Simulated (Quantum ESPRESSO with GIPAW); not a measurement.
# Chemical-shift anisotropy of ⁸⁹Y in Y₂SiO₅

Y₂SiO₅ in the monoclinic space group P2₁/c. Shieldings were computed by the GIPAW method with PBEsol in Quantum ESPRESSO, after the atoms had been relaxed in the given cell. The plot shows what one of the Y sites, Y(1), would give in a powder that doesn't spin, from the shielding tensor alone; couplings to other nuclei are left out, and 7.8 ppm of broadening is added. No reference line is used, so all values count from the isotropic shift.

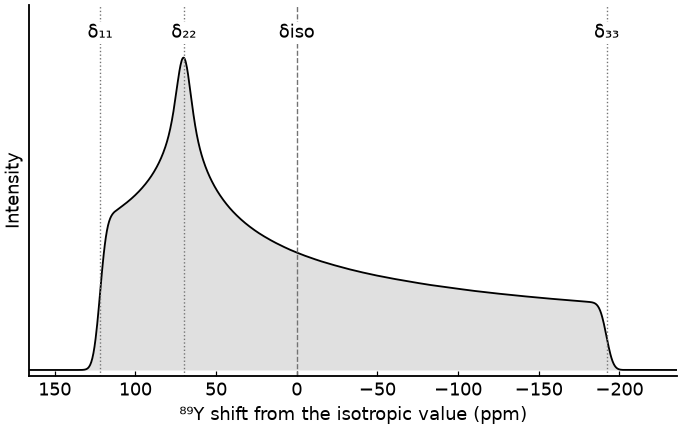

Y(1) has seven O at 2.22 to 2.52 Å. The pattern's two ends give δ₁₁ = 121.9 ppm and δ₃₃ = −192.0 ppm, its peak δ₂₂ = 70.1 ppm. The span is 313.9 ppm. Fast spinning at the magic angle would gather all this into one line at zero, the mean of the three.

Wall times in the study that this comes from, which may hold more runs than are used here (PBEsol, Y2SiO5, 32 atoms, k-mesh 2×2×2, cutoff 55 Ry), all on 4 MPI ranks of Arm Neoverse V1, shared host:

| program | run | wall time |
| --- | --- | --- |
| Quantum ESPRESSO's pw.x | SCF | 5.4 min |
| Quantum ESPRESSO's gipaw.x | NMR shieldings | 37 min |

Each time is that of one step. Some steps read the files of earlier runs, which need not all be listed here.

[This study's Quantum ESPRESSO runs used a patched development version (8.0dev).]
